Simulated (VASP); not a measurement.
# BaTiO₃: density of states

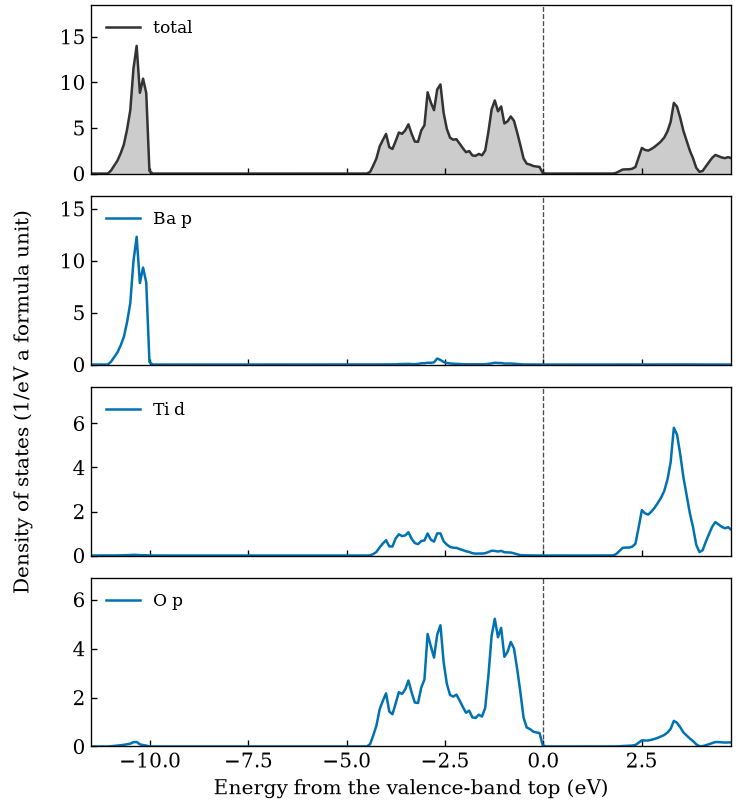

BaTiO₃ in the tetragonal space group P4mm, with a = 3.999 Å and c = 4.217 Å. Computed with PBE in VASP (10 × 10 × 9 k-points). The cell was relaxed with PBE. Zero is the top of the valence band.

Between 0 and 1.77 eV the mesh has no states: that is the gap. The filled states reach without a break from zero down to about −4.4 eV and hold 18 electrons a formula unit; taken together they are mostly O p (about 55 %). Below them, between −11.0 and −10.0 eV, lie states for 6 electrons: mostly Ba p (about 85 %). The run's other 16 electrons a formula unit lie deeper. In the first eV above the gap the states are mostly Ti d (about 75 %). Gaps from PBE tend to fall short of measured ones. The curves by orbital and the shares of the total count only what lies inside spheres round the atoms; the rest lies between them. BaTiO₃ is reported in other crystal structures too.

Measured cost: 30 s on 4 MPI ranks of Intel Xeon 6975P-C (Granite Rapids), shared host (VASP, SCF and DOS, PBE, BaTiO3, 5 atoms, k-mesh 10×10×9, cutoff 520 eV).
